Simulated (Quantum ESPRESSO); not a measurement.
# What limits the mobility in HfO2

Wanted: Fröhlich constants, polaron energies and a first estimate of mobilities in HfO2. The cell was relaxed beforehand at this level; its volume lies 0.6 % under that of the starting entry.

Program: Quantum ESPRESSO 7.5. Level of theory: DFT PBEsol, scalar-relativistic, plane waves, GBRV ultrasoft pseudopotentials. Results are calculated unless marked as measured.

## (1) The starting structure

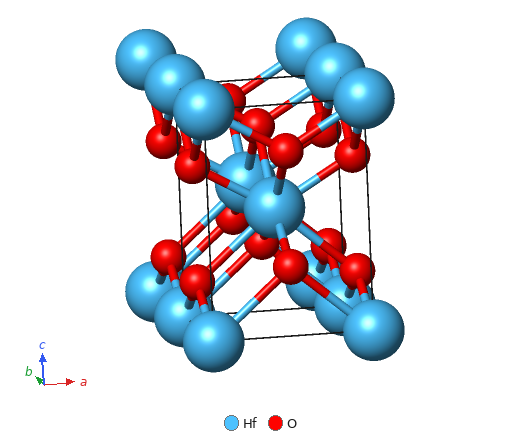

Start, viewed slightly off an axis; hafnium blue, oxygen red. 1×2×1 cells are drawn. Some periodic images of atoms are drawn too.

## (2) Ground state

The self-consistent density of the unstrained cell, on which its band runs build.

Contents of scf.in:

```
 &control
    calculation='scf',
    prefix='x',
    outdir='./tmp',
    pseudo_dir='./pseudo',
    tprnfor=.true.,
    tstress=.true.,
 /
 &system
    ibrav=0,
    nat=6,
    ntyp=2,
    ecutwfc=45.0,
    ecutrho=270.0,
    occupations='fixed',
    nbnd=26,
 /
 &electrons
    conv_thr=1.0d-12,
    mixing_beta=0.7,
    electron_maxstep=100,
 /
ATOMIC_SPECIES
 Hf    178.4900  Hf.upf
 O      15.9990  O.upf
CELL_PARAMETERS angstrom
     3.558070826    0.000000000    0.000000000
     0.000000000    3.558070826    0.000000000
     0.000000000    0.000000000    5.139880814
ATOMIC_POSITIONS crystal
 Hf     0.500000000   0.500000000   0.500000000
 Hf     0.000000000   0.000000000   0.000000000
 O      0.000000000   0.500000000   0.702407849
 O      0.500000000   0.000000000   0.797592151
 O      0.500000000   0.000000000   0.297592151
 O      0.000000000   0.500000000   0.202407849
K_POINTS automatic
 6 6 4 0 0 0
```

On the command line:

```console
$ OMP_NUM_THREADS=1 mpirun -n 8 pw.x -nk 8 -in scf.in > scf.out
```

Log:

```text
Program PWSCF v.7.5

     This program is part of the open-source Quantum ESPRESSO suite
     for quantum simulation of materials; please cite
         "P. Giannozzi et al., J. Phys.:Condens. Matter 21 395502 (2009);
         "P. Giannozzi et al., J. Phys.:Condens. Matter 29 465901 (2017);
         "P. Giannozzi et al., J. Chem. Phys. 152 154105 (2020);
     in publications or presentations arising from this work. More details at

     Message from routine setup:
[...]
Computing stress (Cartesian axis) and pressure

     negative rho (up, down):  2.251E-01 0.000E+00
          total   stress  (Ry/bohr**3)                   (kbar)     P=        0.05
   0.00000017   0.00000000   0.00000000            0.03        0.00        0.00
   0.00000000   0.00000017   0.00000000            0.00        0.03        0.00
   0.00000000   0.00000000   0.00000059            0.00        0.00        0.09

     Writing all to output data dir ./tmp/x.save/ :
     XML data file, charge density, pseudopotentials, collected wavefunctions

   JOB DONE.
[key lines of the parts left out:]
!    total energy              =    -446.97302345 Ry
convergence has been achieved in  18 iterations
```

Wall time 12 s (8 MPI ranks of Arm Neoverse V1, shared host); peak memory 0.1 GiB; 95 s of CPU time.

A gap read on the k-mesh alone can miss the band edges.

This step gave:

* free energy: -6081.3778 eV
* energy per atom: -1013.5630 eV
* volume per atom: 10.85 Å³
* pressure: 0.005 GPa
* gap on the ground-state mesh: 4.606 eV

At this level the gap is 4.61 eV on the k-mesh of the self-consistent run, which can miss the band edges.

## (3) Curvature at the band edges

The curvature is taken from levels at small steps around each extremum, in 13 directions and at two step lengths.

Contents of bands.in:

```
 &control
  verbosity = 'high'
    calculation='bands',
    prefix='x',
    outdir='./tmp',
    pseudo_dir='./pseudo',
 /
 &system
  nbnd = 36
    ibrav=0,
    nat=6,
    ntyp=2,
    ecutwfc=45.0,
    ecutrho=270.0,
    occupations='fixed',
 /
 &electrons
  diago_full_acc = .true.
  diago_thr_init = 1.0d-9
    conv_thr=1.0d-12,
    mixing_beta=0.7,
    electron_maxstep=100,
 /
ATOMIC_SPECIES
 Hf    178.4900  Hf.upf
 O      15.9990  O.upf
CELL_PARAMETERS angstrom
     3.558070826    0.000000000    0.000000000
     0.000000000    3.558070826    0.000000000
     0.000000000    0.000000000    5.139880814
ATOMIC_POSITIONS crystal
 Hf     0.500000000   0.500000000   0.500000000
 Hf     0.000000000   0.000000000   0.000000000
 O      0.000000000   0.500000000   0.702407849
 O      0.500000000   0.000000000   0.797592151
 O      0.500000000   0.000000000   0.297592151
 O      0.000000000   0.500000000   0.202407849
K_POINTS crystal
 265
   0.000000000  0.000000000  0.000000000 1
   0.004530276  0.000000000  0.000000000 1
   0.000000000  0.004530276  0.000000000 1
   0.000000000  0.000000000  0.006544300 1
   0.003203389  0.003203389  0.000000000 1
   0.003203389 -0.003203389  0.000000000 1
   0.003203389  0.000000000  0.004627519 1
   0.003203389  0.000000000 -0.004627519 1
      [... 257 more points cut here ...]
```

On the command line:

```console
$ OMP_NUM_THREADS=1 mpirun -n 8 pw.x -nk 8 -in bands.in > bands.out
```

Log:

```text
[banner, memory and clock lines left out]
Program PWSCF v.7.5

     Atomic positions and unit cell read from directory:
     ./tmp/x.save/

     Message from routine setup:
     using ibrav=0 with symmetry is DISCOURAGED, use correct ibrav instead

     G-vector sticks info

     bravais-lattice index     =            0
     lattice parameter (alat)  =       6.7238  a.u.
     unit-cell volume          =     439.1156 (a.u.)^3
     number of atoms/cell      =            6
     number of atomic types    =            2
     number of electrons       =        48.00
[...]
22.6657  22.6662  23.0916  25.3843

          k = 0.0000 0.0045 0.0000 (  2213 PWs)   bands (ev):

[...]
22.6657  22.6662  23.0916  25.3843

          k = 0.0000 0.0000 0.0045 (  2213 PWs)   bands (ev):

[...]
22.6659  22.6659  23.0918  25.3467

     [... levels at further points cut ...]
          k = 0.0262-0.0262-0.3723 (  2215 PWs)   bands (ev):

[...]
7.9830   8.4948   8.6390   9.1695  11.0353  11.0376  11.6076  11.6136
    16.9059  17.0796  17.1488  17.3068  19.9881  20.4686  21.0837  21.1447
    21.4680  21.6157  21.6254  21.8908

     XML data file, pseudopotentials, collected wavefunctions
```

It took 26 s on 8 MPI ranks; peak memory 0.08 GiB; 3.5 min of CPU time.

Numbers from this step:

```
gap                             : 4.606 eV
least direct gap at the extrema : 4.698 eV
```

Principal masses from central differences at 0.008 and 0.03 1/Å; none where several bands meet, where no mass tensor could be fitted or where the gap at the point is too small for a parabola; 0.04 and 0.08 1/Å away from Γ, extrapolated to zero step, since the plane-wave count jumps with k. Band extrema:

```
      band     point      k1      k2    k3  valleys in the zone  degeneracy  E - E_VBM (eV)  direct gap there (eV)  m1 (m_e)  m2 (m_e)  m3 (m_e)  DOS mass of one valley (m_e)  conductivity mass (m_e)  non-parabolicity (1/eV)
conduction         Γ       0       0     0                    1           1           4.606                  4.698     0.785     0.785     0.996                          0.85                    0.845                        -
conduction         X       0    -0.5     0                    2           2           5.064                  5.204         -         -         -                             -                        -                        -
conduction  Γ-M 0.77  0.3848  0.3848     0                    4           1           5.359                  5.666     0.833      1.83      2.27                          1.51                     1.37                        -
   valence         A    -0.5    -0.5  -0.5                    1           2               0                  5.956         -         -         -                             -                        -                        -
   valence         Z       0       0  -0.5                    1           2         -0.0089                  5.353         -         -         -                             -                        -                        -
```

The refined gap is 4.606 eV, within a few meV of the value on the ground-state mesh. Spin–orbit coupling is left out, and with these heavy atoms it can move the edges and change the masses.

## (4) Zone-centre phonons and dielectric response

Polar scattering is set by the two dielectric constants and the longitudinal optical modes, which linear response at the zone centre gives.

Contents of ph.in:

```
phonons
 &inputph
    prefix='x',
    outdir='./tmp',
    fildyn='g.dyn',
    tr2_ph=1.0d-16,
    epsil=.true.,
 /
0.000000000 0.000000000 0.000000000
```

scf.in is that of step 2.

On the command line:

```console
$ OMP_NUM_THREADS=1 mpirun -n 8 ph.x -nk 8 -in ph.in > ph.out
```

Log:

```text
[banner, memory and clock lines left out]
Program PHONON v.7.5

     ./tmp/x.save/

     IMPORTANT: XC functional enforced from input :
     Exchange-correlation= PBESOL
                           (   1   4  10   8   0   0   0)
     Any further DFT definition will be discarded
     Please, verify this is what you really want

     G-vector sticks info

     negative rho (up, down):  2.251E-01 0.000E+00
     Reading collected, re-writing distributed wavefunctions in ./tmp/

     Number and degeneracy of irreps per q-point
[...]
freq (   4-   5) =         93.0  [cm-1]   --> E_u  X_5' M_5'  I
     freq (   6-   7) =        101.1  [cm-1]   --> E_g  X_5  M_5   R
     freq (   8-   8) =        226.9  [cm-1]   --> B_1g X_2  M_2   R
     freq (   9-   9) =        292.2  [cm-1]   --> A_1g X_1  M_1   R
     freq (  10-  10) =        317.5  [cm-1]   --> A_2u X_4' M_4'  I
     freq (  11-  12) =        452.3  [cm-1]   --> E_g  X_5  M_5   R
     freq (  13-  14) =        460.8  [cm-1]   --> E_u  X_5' M_5'  I
     freq (  15-  15) =        598.4  [cm-1]   --> B_1g X_2  M_2   R
     freq (  16-  16) =        661.5  [cm-1]   --> B_2u X_3' M_3'
     freq (  17-  18) =        670.2  [cm-1]   --> E_g  X_5  M_5   R
```

The job ended after 7.1 min (8 MPI ranks; peak memory 0.16 GiB).

ε∞:

```
5.24 0.00 0.00
0.00 5.24 0.00
0.00 0.00 4.79
```

Born charge (rows field, columns displacement), before the sum rule (e), principal values of the symmetric part by kind of site:

```
atom  atoms with these values    low  middle   high   mean
 Hf1                        2   4.88    5.51   5.51   5.30
  O3                        4  -3.38   -2.44  -2.13  -2.65
```

In full for Hf1:

```
5.51 0.00 0.00
0.00 5.51 0.00
0.00 0.00 4.88
```

Normalised displacements of the dynamical-matrix file; no sum rule. The modes at Γ (shares of kinetic energy by element, %) (negative means imaginary):

```
mode  frequency (cm⁻¹)          symmetry  Hf %  O %
   1             -16.7  A_2u X_4' M_4' I    85   15
   2             -16.5   E_u X_5' M_5' I    85   15
   3             -16.5   E_u X_5' M_5' I    85   15
   4              93.0   E_u X_5' M_5' I     8   92
   5              93.0   E_u X_5' M_5' I     8   92
   6             101.1     E_g X_5 M_5 R    98    2
   7             101.1     E_g X_5 M_5 R    98    2
   8             226.9    B_1g X_2 M_2 R    97    3
   9             292.2    A_1g X_1 M_1 R     0  100
  10             317.5  A_2u X_4' M_4' I    15   85
  11             452.3     E_g X_5 M_5 R     1   99
  12             452.3     E_g X_5 M_5 R     1   99
  13             460.8   E_u X_5' M_5' I     7   93
  14             460.8   E_u X_5' M_5' I     7   93
  15             598.4    B_1g X_2 M_2 R     3   97
  16             661.5    B_2u X_3' M_3'     0  100
  17             670.2     E_g X_5 M_5 R     1   99
  18             670.2     E_g X_5 M_5 R     1   99
```

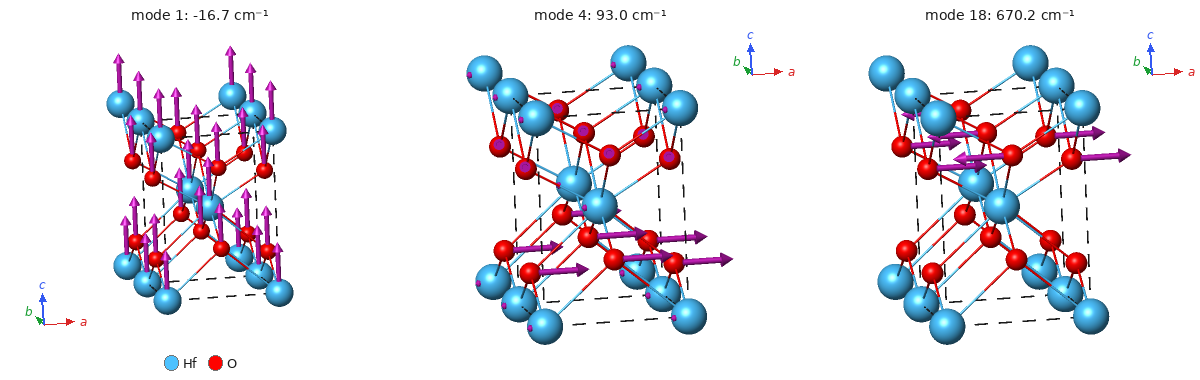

Displacement patterns of modes 1, 4 and 18 at Γ; arrows are exaggerated. 1×2×1 cells are drawn. Some periodic images of atoms are drawn too.

## (5) Modes, infrared intensities and the static constant

The dynamical matrix is diagonalised with the sum rule, and the modes' dipoles give the ionic part of the static constant.

Contents of dynmat.in:

```
 &input
    fildyn='g.dyn',
    asr='simple',
    fileig='dynmat.eig',
    lperm=.true.,
 /
```

On the command line:

```console
$ dynmat.x -in dynmat.in > dynmat.out
```

Log:

```text
[banner, memory and clock lines left out]
Program DYNMAT v.7.5

     Reading Dynamical Matrix from file g.dyn
     ...Force constants read
     ...epsilon and Z* read
     A direction for q was not specified:TO-LO splitting will be absent

     Polarizability (A^3 units)
     multiply by 0.423107 for Clausius-Mossotti correction
        21.954238    0.000000    0.000000
         0.000000   21.954238    0.000000
         0.000000    0.000000   19.633400

     IR activities are in (D/A)^2/amu units

# mode   [cm-1]    [THz]      IR
    1     -0.00   -0.0000    0.0000
[...]
( -0.649807   0.000000    -0.012689   0.000000    -0.000000   0.000000   )
[...]
freq (    7) =       3.078129 [THz] =     102.675345 [cm-1]
[...]
freq (    8) =       6.822583 [THz] =     227.576885 [cm-1]
[...]
freq (   17) =      20.092248 [THz] =     670.205268 [cm-1]
[...]
freq (   18) =      20.092248 [THz] =     670.205268 [cm-1]
[...]
( -0.001154   0.000000    -0.705600   0.000000     0.000000   0.000000   )
 (  0.001154   0.000000     0.705600   0.000000     0.000000   0.000000   )
 **************************************************************************
```

Wall time 0.46 s (1 thread); peak memory 0.16 GiB.

Unit eigenvectors of the mass-weighted matrix after the sum rule; no LO-TO term. Modes at Γ, with each element's share of the kinetic energy:

```
mode  frequency (cm⁻¹)          symmetry  Hf %  O %
   1               0.0  A_2u X_4' M_4' I    85   15
   2               0.0   E_u X_5' M_5' I    85   15
   3               0.0   E_u X_5' M_5' I    85   15
   4              93.2   E_u X_5' M_5' I     9   91
   5              93.2   E_u X_5' M_5' I     9   91
   6             102.7     E_g X_5 M_5 R    98    2
   7             102.7     E_g X_5 M_5 R    98    2
   8             227.6    B_1g X_2 M_2 R    97    3
   9             292.1    A_1g X_1 M_1 R     0  100
  10             317.5  A_2u X_4' M_4' I    15   85
  11             452.3     E_g X_5 M_5 R     1   99
  12             452.3     E_g X_5 M_5 R     1   99
  13             460.8   E_u X_5' M_5' I     7   93
  14             460.8   E_u X_5' M_5' I     7   93
  15             598.4    B_1g X_2 M_2 R     3   97
  16             661.4    B_2u X_3' M_3'     0  100
  17             670.2     E_g X_5 M_5 R     1   99
  18             670.2     E_g X_5 M_5 R     1   99
```

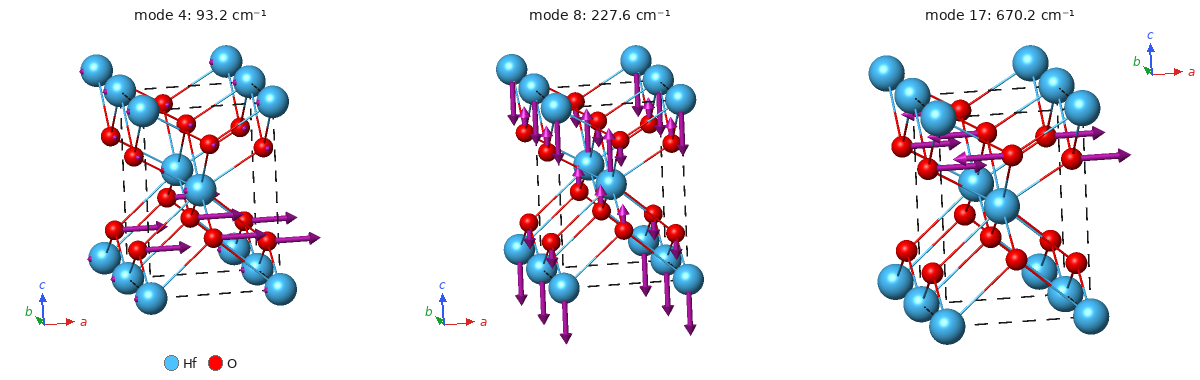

Displacement patterns of modes 4, 8 and 17 at Γ; arrows are exaggerated. 1×2×1 cells are drawn. Some periodic images of atoms are drawn too.

Each mode apart, no LO-TO term. Infrared lines, with heights relative to the strongest:

```
position (cm⁻¹)  lines merged             label  IR intensity, relative
             93             2   E_u X_5' M_5' I                      56
            103             2     E_g X_5 M_5 R                     0.0
            228             1    B_1g X_2 M_2 R                     0.0
            292             1    A_1g X_1 M_1 R                     0.0
            318             1  A_2u X_4' M_4' I                      59
            452             2     E_g X_5 M_5 R                     0.0
            461             2   E_u X_5' M_5' I                     100
            598             1    B_1g X_2 M_2 R                     0.0
            661             1    B_2u X_3' M_3'                     0.0
            670             2     E_g X_5 M_5 R                     0.0
```

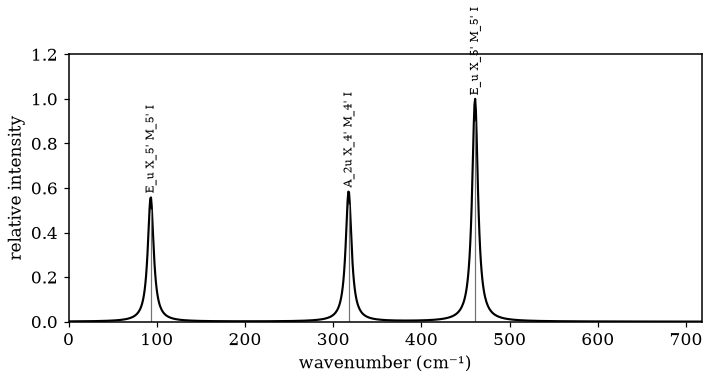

The infrared spectrum, broadened with Lorentzians of width 8 cm⁻¹; bars mark the lines.

ε₀ (ions relaxed, fixed cell):

```
83.72  0.00  0.00
 0.00 83.72  0.00
 0.00  0.00 17.98
```

## (6) Zone-centre modes with the field of longitudinal waves

Contents of dynmat.in:

```
 &input
    fildyn='g.dyn',
    asr='simple',
    fileig='dynmat.eig',
    q(1)=1.0,
    q(2)=0.0,
    q(3)=0.0,
 /
```

On the command line:

```console
$ dynmat.x -in dynmat.in > dynmat.out
```

Log:

```text
[banner, memory and clock lines left out]
Program DYNMAT v.7.5

     Reading Dynamical Matrix from file g.dyn
     ...Force constants read
     ...epsilon and Z* read

     Polarizability (A^3 units)
     multiply by 0.423107 for Clausius-Mossotti correction
        21.954238    0.000000    0.000000
         0.000000   21.954238    0.000000
         0.000000    0.000000   19.633400

     IR activities are in (D/A)^2/amu units

# mode   [cm-1]    [THz]      IR
    1      0.00    0.0000    0.0000
    2      0.00    0.0000    0.0000
    3      0.00    0.0000    0.0000
[...]
(  0.189541   0.000000    -0.084302   0.000000     0.000000   0.000000   )
[...]
freq (    6) =       3.078129 [THz] =     102.675345 [cm-1]
[...]
freq (    7) =       6.822583 [THz] =     227.576885 [cm-1]
[...]
freq (   17) =      20.092248 [THz] =     670.205268 [cm-1]
[...]
freq (   18) =      21.184522 [THz] =     706.639598 [cm-1]
[...]
(  0.218957   0.000000     0.000000   0.000000     0.000000   0.000000   )
 (  0.218957   0.000000    -0.000000   0.000000     0.000000   0.000000   )
 **************************************************************************
```

It took 0.45 s on 1 thread; peak memory 0.16 GiB.

(Part 1 of 2 ends here.)

[Launcher and loader lines and one remark on files are left out of these logs.]

[Logs are printed without paths, hosts, clocks, repeated set-up lines and the standing remarks that a program may print on its own settings, such as how far it seeks lower states.]

[Hosts, paths, dates, database ids (printed as entryN), source tags and the programs' standing remarks are cut or masked in the printed files.]
